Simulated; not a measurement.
# Energy of Ba along an even scaling of the cell

System: Ba (Cmcm, 2 atoms in the cell).
Method: Kohn-Sham DFT of a periodic cell, PBE, built-in PAW, no spin polarisation.

The 6 runs differ only in the geometry, by an even scaling of the cell at fixed fractional positions. The structure derives from a Materials Project entry.

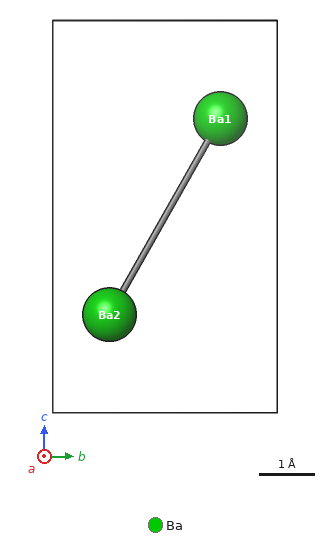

Figure 1. The structure of run 4 (ball-and-stick view of the cell of the calculation, along the a axis; atoms are numbered from 1 in the order of the input).

## Input of run 4
```yaml
crystal:
  lattice:
    - [3.59177373, -2.51690423, 0.0]
    - [3.59177373, 2.51690423, 0.0]
    - [0.0, 0.0, 7.19004518]
  atoms:
    - { symbol: Ba, position: [0.25322603, 0.74677397, 0.75] }
    - { symbol: Ba, position: [0.74677397, 0.25322603, 0.25] }
hamiltonian:
  xc: pbe
  pseudopotentials: { kind: paw }
kpoints:
  mp_grid: { grid: [7, 7, 4] }
scf:
  occupations: { method: fermi_dirac, width: 0.05 }
output:
  forces: true
  stress: true
  eigenvalues: true
```

Command:
```bash
dft run input.yaml --threads 2 --pin off --max-ram 5120MiB --backend cpu --events-out ev --progress --plain --runs-dir out
```

Run 2 differs from it as follows:
```diff
-    - [3.59177373, -2.51690423, 0.0]
-    - [3.59177373, 2.51690423, 0.0]
-    - [0.0, 0.0, 7.19004518]
+    - [3.5432302965, -2.4828878408, 0.0]
+    - [3.5432302965, 2.4828878408, 0.0]
+    - [0.0, 0.0, 7.0928704952]
```

## Results, with one run withheld

| run | volume per atom (Å³) | free energy per atom, from the lowest run given (meV) | pressure (GPa) |
| --- | --- | --- | --- |
| 1 | 61.099 | 2.56 | 0.35 |
| 2 | 62.399 | ? | ? |
| 3 | 63.699 | 0.00 | −0.02 |
| 4 | 64.999 | 0.88 | −0.19 |
| 5 | 66.299 | 3.05 | −0.34 |
| 6 | 68.899 | 10.96 | −0.62 |

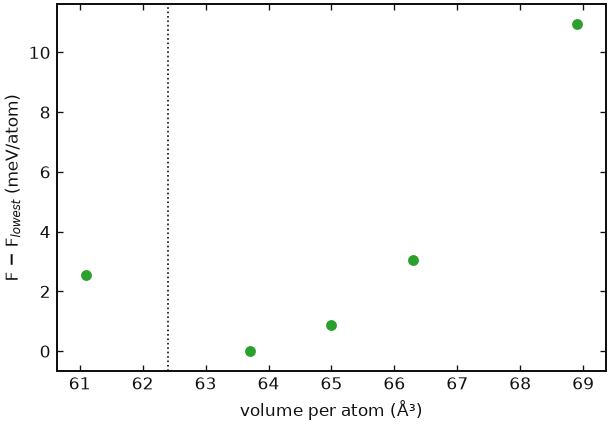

Figure 2. Free energy per atom of the runs given; the dotted line marks run 2.

Estimate the energy of run 2 from the others.

A cubic polynomial in V^(−2/3) (the Birch–Murnaghan form), fitted to the 5 runs given, misses them by under 0.01 meV per atom. With x = V^(−2/3) − 0.06191 Å⁻², it reads F = 0.78116 − 1764.5 x + 9.9362e+05 x² − 1.1586e+07 x³ (meV per atom). At run 2 it gives 0.53 meV per atom, and the run itself gives 0.52. The slope of the fit gives a pressure −dF/dV of 0.16 GPa there, and the run prints 0.16 GPa. The fit has its minimum at 63.524 Å³ per atom, where V d²F/dV² gives 8.51 GPa. Cell shape and fractional positions are held, so this is the stiffness under even scaling; the relaxed bulk modulus wasn't computed.

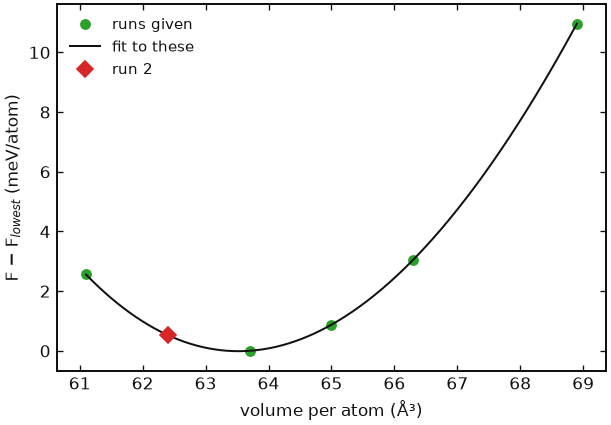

Figure 3. The fit and the withheld run.

## Output, shortened to warnings, some set-up lines, iterations and results (run 2)
```
Basis set: ecut = 420 eV, 2437 PW (Γ), exchange–correlation on 60×60×96 points (8 copies of the dense FFT grid, shifted against one another)
Symmetry: 8 space group operations
k-points: 48 of 196
Initial density: superposition of atomic densities (neutral atoms: chi_scale 0, normalization atom), corrected by the library's trained network
[...]
SCF iter   1: F=—  HF=-11899.086599 eV  |F-HF|=—  |Δ(HF+E_count)|=         —  Δρ=1.06e-3  dr2=2.01e-3  ethr=1.77e-3  ⟨swp⟩=6.5  Hψ=4506  notcnv=0
SCF iter   2: F=—  HF=-11899.086686 eV  |F-HF|=—  |Δ(HF+E_count)|=   8.71e-5  Δρ=7.50e-4  dr2=1.06e-3  ethr=1.01e-5  ⟨swp⟩=2.1  Hψ=1421  notcnv=0
SCF iter   3: F=—  HF=-11899.086765 eV  |F-HF|=—  |Δ(HF+E_count)|=   7.94e-5  Δρ=1.33e-4  dr2=2.36e-5  ethr=5.30e-6  ⟨swp⟩=3.0  Hψ=1157  notcnv=0
SCF iter   4: F=—  HF=-11899.086766 eV  |F-HF|=—  |Δ(HF+E_count)|=   1.38e-6  Δρ=6.57e-5  dr2=2.15e-6  ethr=1.18e-7  ⟨swp⟩=3.0  Hψ=1187  notcnv=0
SCF iter   5: F=—  HF=-11899.086769 eV  |F-HF|=—  |Δ(HF+E_count)|=   2.36e-6  Δρ=9.82e-6  dr2=1.01e-7  ethr=1.07e-8  ⟨swp⟩=2.0  Hψ=1062  notcnv=0
SCF iter   6: F=-11899.086769 eV  HF=-11899.086769 eV  |F-HF|=1.44e-9  |Δ(HF+E_count)|=   2.88e-8  Δρ=2.32e-6  dr2=4.64e-9  ethr=5.00e-10  ⟨swp⟩=5.1  Hψ=3217  notcnv=0
SCF 1 converged in 6 iterations: F = -11899.086769 eV  dr2 = 4.64e-9
SCF converged after 6 iterations
Free energy (F): -11899.086769 eV
Harris-Foulkes:  -11899.086769 eV  (|F-HF|=1.44e-9)
Internal energy: -11899.064905 eV  (E = F + TS)
E sigma→0 (E₀):  -11899.075837 eV
Entropy (-TS):   -0.021864 eV (-10.932 meV/atom)
Fermi energy:    5.883057 eV
--- Per-component energies (eV) ---
  E_band       = -168.080936
  E_kinetic    = 332.926379
  E_local      = -749.238453  (includes V_loc(G=0)·N_el)
  E_nonlocal   = 114.227133
  E_hartree    = 236.393573
  E_xc         = -333.079226
  E_vxc        = -267.236799  (∫ρ·V_xc dr)
  E_paw        = -10451.667070  (= ΣΔE_a)
  E_vpaw       = -71.547342  (= ΣTr[D̂ρ^β])
  E_aug_tail   = -0.000003  (compensation charges beyond the density's cutoff)
  E_ewald      = -1048.627237
  E_smearing   = -0.021864  (= −TS)
  E_closure    = 0.000000  (closes the sum)
  Σ components = -11899.086769   (vs F -11899.086769, Δ=0.00e0)
--- Forces (eV/Å), atoms counted from 1 ---
  atom   1  Ba     0.00000000     0.02165387     0.00000000
  atom   2  Ba     0.00000000    -0.02165387    -0.00000000
  max |Σ_I F_I| component: 3.47e-18 eV/Å
--- Stress (GPa, compression-positive) ---
        0.160078       0.000000      -0.000000
        0.000000       0.194830       0.000000
       -0.000000       0.000000       0.111099
  P = ⅓ Tr σ = 0.1553 GPa (1.553 kbar)
```

Timing: 6 timed runs behind this (PBE single point; inputs of 2 atoms) took 3.3 to 5.2 s of wall time each (median 3.8 s), on 2 threads of Intel Xeon at 2.7 GHz. The hosts were shared, and the program was a development build.
